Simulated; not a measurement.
Single-point calculation of CaBr2

System: CaBr2 (Pnnm, 6 atoms in the cell).
Method: DFT PBEsol, scalar-relativistic, plane waves, PAW, no spin polarisation.

The structure derives from an entry of the Crystallography Open Database. Figures and captions count atoms from 1; the log counts them from 0 in places.

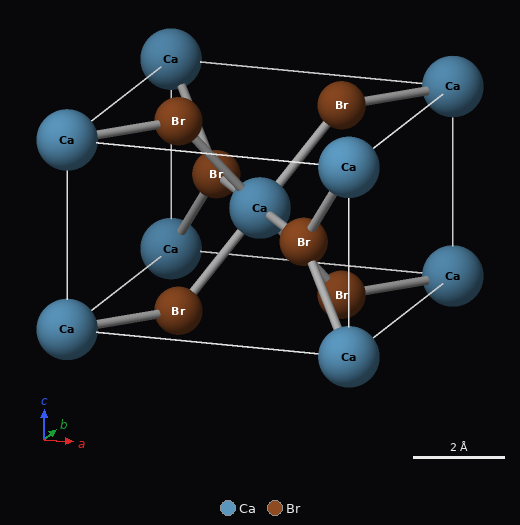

The structure as given in the input (ball-and-stick view of the cell of the calculation, seen slightly off an axis). Near neighbours in the crystal (not all of them lie inside the picture): Ca has 6 Br at 2.87 to 2.89 Å; Br has 3 Ca at 2.87 to 2.89 Å.

The input
```yaml
crystal:
  lattice:
    - [6.584, 0.0, 0.0]
    - [0.0, 6.871, 0.0]
    - [0.0, 0.0, 4.342]
  atoms:
    - { symbol: Ca, position: [0.0, 0.0, 0.0] }
    - { symbol: Ca, position: [0.5, 0.5, 0.5] }
    - { symbol: Br, position: [0.275, 0.325, 0.0] }
    - { symbol: Br, position: [0.725, 0.675, 0.0] }
    - { symbol: Br, position: [0.775, 0.175, 0.5] }
    - { symbol: Br, position: [0.225, 0.825, 0.5] }
basis:
  ecutwfc: 420
  fft_grid_basis: typed
kpoints:
  mp_grid: { grid: [4, 4, 6] }
hamiltonian:
  xc: pbesol
scf:
  occupations: { method: gaussian, width: 0.05 }
output:
  forces: true
  stress: true
  eigenvalues: true
  bader: true
  write_density: true
  volumetric_format: npy
```

Machine: 2 threads of Arm Neoverse V2, 24 GiB of memory available, shared host.

Run as:
```bash
dft run input.yaml --threads 2 --pin off --max-ram 4096MiB --backend cpu --events-out ev --progress --plain --runs-dir out
```

Output
```
Engine: dft, aarch64-unknown-linux-gnu
Pseudopotentials: kind: paw
Pseudopotential: Ca, paw, valence charge 10, recommended cutoff 420 eV (normal), Ca.paw
Pseudopotential: Br, paw, valence charge 7, recommended cutoff 420 eV (normal), Br.paw
Functional definition: PBEsol
  exchange = pbesol_x
  correlation = pbesol_c
Crystal: 6 atoms, lattice volume = 196.426 Å³
Basis set: ecut = 420 eV, 3839 PW (Γ), exchange–correlation on 90×96×60 points (8 copies of the dense FFT grid, shifted against one another)
Bands: 30, of which v1, the nominal top of the filled ones, is band 24 counted from 1 (23 counted from 0)
Symmetry: 8 space group operations
Space group: Pnnm (ITA 58), of the structure as read, at distance tolerance 5.8e-5 Å
k-points: 36 of 96
Non-local potential: Ca, projectors of the file, l = 0: 3, l = 1: 2, l = 2: 2
Non-local potential: Br, projectors of the file, l = 0: 2, l = 1: 2, l = 2: 2
PAW form: soft (Blöchl's): semilocal exchange-correlation on the pseudo side does not see the compensation charge
PAW frozen core: Ca, regenerated for the run's functional, and the local potential with it (the file was generated under x = pbe(κ = 0.804, μ = 0.2195149727645171), c = pbe(β = 0.06672455060314922))
PAW frozen core: Br, regenerated for the run's functional, and the local potential with it (the file was generated under x = pbe(κ = 0.804, μ = 0.2195149727645171), c = pbe(β = 0.06672455060314922))
PAW one-centre angular grid: Ca, 110 points (default); XC on 64 Gauss nodes
PAW one-centre angular grid: Br, 110 points (default); XC on 64 Gauss nodes
Initial density: superposition of atomic densities (neutral atoms: chi_scale 0, normalization atom), corrected by the library's trained network
Initial wavefunctions: pseudopotential atomic-orbital guess
Functional: x = pbesol(κ = 0.804, μ = 0.12345679012345678), c = pbesol(β = 0.046)
SCF iter   1: F=—  HF=-14545.536564 eV  |F-HF|=—  |Δ(HF+E_count)|=         —  Δρ=2.04e-3  dr2=1.04e-2  ethr=1.77e-3  ⟨swp⟩=10.6  Hψ=6537  notcnv=0
preconditioner: auto → Resta (q_TF=auto, 2.157 Å⁻¹)  ε∞=3.4  [insulator: Δε(μ)=4.417 eV  Ē_g=9.628 eV  σ=0.050 eV  W_gap=1.00  n_scr=38 (ndim 8)  ℏωp=15.0 eV  f_vac=0.045  D(μ)=0.00/eV (n_scr^D=0)  ε∞_Penn≈3.4]
SCF iter   2: F=—  HF=-14545.536082 eV  |F-HF|=—  |Δ(HF+E_count)|=   4.82e-4  Δρ=1.08e-3  dr2=3.03e-3  ethr=2.17e-5  ⟨swp⟩=3.1  Hψ=2367  notcnv=0  defer=45
SCF iter   3: F=—  HF=-14545.536042 eV  |F-HF|=—  |Δ(HF+E_count)|=   3.97e-5  Δρ=2.32e-4  dr2=9.98e-5  ethr=6.31e-6  ⟨swp⟩=2.2  Hψ=1571  notcnv=0  defer=21
automatic band count: iteration 3 solves 29 bands in place of 30: the levels show a gap, and the empty bands left out lie too high to hold charge; the band table lists the bands solved (type scf.n_extra_bands for more)
SCF iter   4: F=—  HF=-14545.536079 eV  |F-HF|=—  |Δ(HF+E_count)|=   3.70e-5  Δρ=7.45e-5  dr2=1.57e-5  ethr=2.08e-7  ⟨swp⟩=2.3  Hψ=1627  notcnv=0  defer=21
SCF iter   5: F=—  HF=-14545.536101 eV  |F-HF|=—  |Δ(HF+E_count)|=   2.13e-5  Δρ=1.63e-5  dr2=9.09e-7  ethr=3.27e-8  ⟨swp⟩=2.0  Hψ=1447  notcnv=0  defer=21
SCF iter   6: F=-14545.536103 eV  HF=-14545.536102 eV  |F-HF|=7.57e-8  |Δ(HF+E_count)|=   1.92e-6  Δρ=3.87e-6  dr2=6.55e-8  ethr=2.08e-10  ⟨swp⟩=9.6  Hψ=5476  notcnv=0
SCF 1 converged in 6 iterations: F = -14545.536103 eV  dr2 = 6.55e-8
  greatest PAW one-centre occupation: 0.995 electrons in one spin orbital (limit 2), on the Ca atom at site 1 (counted from 0), in its partial waves of l = 0
```

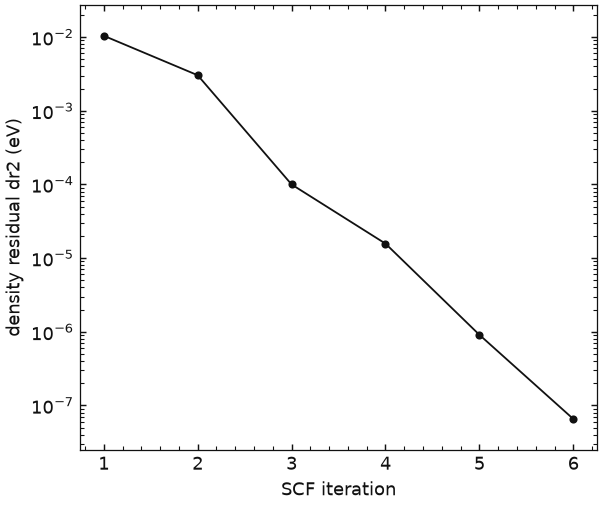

Convergence of the self-consistent field: density residual dr2 against the SCF iteration. The residual falls at every step.

```
SCF converged after 6 iterations
Free energy (F): -14545.536103 eV
Harris-Foulkes:  -14545.536102 eV  (|F-HF|=7.57e-8)
Internal energy: -14545.536103 eV  (E = F + TS)
E sigma→0 (E₀):  -14545.536103 eV
Fermi energy:    4.327047 eV
--- Per-component energies (eV) ---
  E_band       = -430.082688
  E_kinetic    = 1090.327213
  E_local      = -2765.719774  (includes V_loc(G=0)·N_el)
  E_nonlocal   = 411.272164
  E_hartree    = 884.120405
  E_xc         = -1319.679345
  E_vxc        = -758.268349  (∫ρ·V_xc dr)
  E_paw        = -10484.610269  (= ΣΔE_a)
  E_vpaw       = -175.940758  (= ΣTr[D̂ρ^β])
  E_aug_tail   = -0.000011  (compensation charges beyond the density's cutoff)
  E_ewald      = -2361.853155
  E_core_change = 0.606670  (= ΣΔE_core)
  E_smearing   = -0.000000  (= −TS)
  E_closure    = 0.000000  (closes the sum)
  Σ components = -14545.536103   (vs F -14545.536103, Δ=0.00e0)
--- Forces (eV/Å), atoms counted from 1 ---
  atom   1  Ca     0.00000000     0.00000000     0.00000000
  atom   2  Ca     0.00000000    -0.00000000     0.00000000
  atom   3  Br     0.05782800     0.07168500     0.00000000
  atom   4  Br    -0.05782800    -0.07168500     0.00000000
  atom   5  Br     0.05782800    -0.07168500     0.00000000
  atom   6  Br    -0.05782800     0.07168500     0.00000000
  max |Σ_I F_I| component: 6.94e-18 eV/Å
--- Stress (GPa, compression-positive) ---
       -0.338870       0.000000       0.000000
        0.000000      -0.280306       0.000000
        0.000000       0.000000      -0.615596
  P = ⅓ Tr σ = -0.4116 GPa (-4.116 kbar)
--- Band table (eV; the first three rows and the last of 36) ---
  k-point 0: bands = ["-36.8602", "-36.8596", "-17.9922", "-17.9909", "-17.9627", "-17.9623", "-17.9518", "-17.9481", "-11.1773", "-10.8002", "-10.7336", "-10.7329", "-0.8755", "0.2085", "0.2758", "0.4881", "0.7896", "0.8721", "0.9276", "0.9322", "1.7044", "1.9526", "1.9931", "2.1038", "6.5503", "6.6497", "7.0567", "7.4753", "7.5381"]
  k-point 1: bands = ["-36.8598", "-36.8593", "-17.9877", "-17.9861", "-17.9662", "-17.9632", "-17.9619", "-17.9613", "-11.1165", "-10.7868", "-10.7414", "-10.7409", "-0.7388", "0.2976", "0.3316", "0.4320", "0.6271", "0.6736", "0.9667", "0.9944", "1.2618", "1.8241", "1.8720", "2.0007", "6.9065", "7.1754", "7.3438", "7.3791", "7.5004"]
  k-point 2: bands = ["-36.8589", "-36.8586", "-17.9945", "-17.9930", "-17.9786", "-17.9771", "-17.9598", "-17.9589", "-10.9740", "-10.7800", "-10.7573", "-10.7571", "-0.3977", "0.2375", "0.2803", "0.4007", "0.5214", "0.5765", "0.6963", "0.9604", "0.9960", "1.5865", "1.6055", "1.6769", "7.3732", "7.4728", "7.5218", "7.6302", "7.7873"]
  k-point 35: bands = ["-36.8584", "-36.8584", "-18.0080", "-18.0080", "-17.9738", "-17.9738", "-17.9580", "-17.9580", "-10.8117", "-10.8117", "-10.7910", "-10.7910", "-0.4927", "-0.4927", "0.0028", "0.0028", "0.8059", "0.8059", "0.9427", "0.9427", "1.6504", "1.6504", "1.7642", "1.7642", "7.4145", "7.4145", "7.4204", "7.4204", "8.0993"]
--- Bader charges: 6 sites ---
  site symbol  charge [e]  shift [e]
     0     Ca      1.5178     0.0002
     1     Ca      1.5178     0.0002
     2     Br     -0.7589     0.0001
     3     Br     -0.7589     0.0001
     4     Br     -0.7589     0.0001
     5     Br     -0.7589     0.0001
  estimated error of the sums over rays = 2.8e-4 e
```

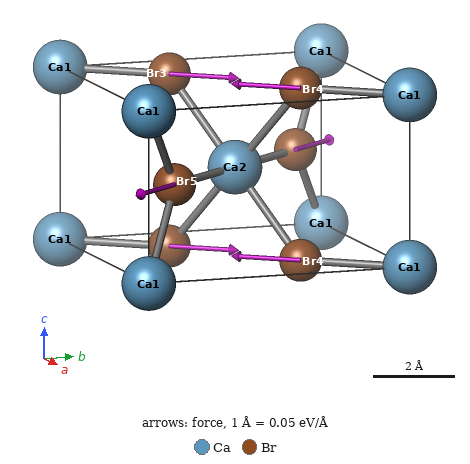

Forces on the atoms as pink arrows (ball-and-stick view of the cell of the calculation, seen slightly off an axis; atoms are numbered from 1 in the order of the input). The largest act on all 4 Br atoms (0.09 eV/Å). The geometry is not a stationary point of this energy.

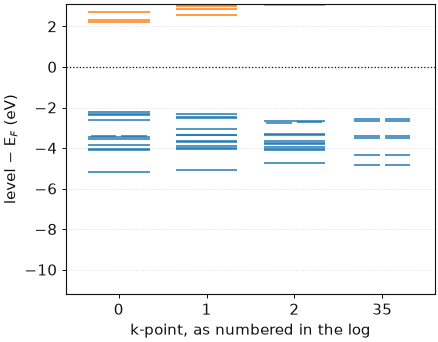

Kohn–Sham levels near the Fermi level (dotted) at the few k-points that the log prints; levels within 0.02 eV of each other stand side by side. Among these points the highest filled and lowest empty levels are 4.45 eV apart, which is the gap on the mesh.

Results in brief

- outcome: converged
- space group (tolerance 0.01 Å): Pnnm (58)
- electrons treated: 48
- free energy: −14545.5361 eV
- Fermi energy: 4.327 eV
- gap on the k-point mesh: 4.45 eV
- pressure: −0.41 GPa
- largest force (length of the vector): 0.092 eV/Å
- wall time: 21 s (CPU time 42 s)
- peak memory: 0.48 GiB
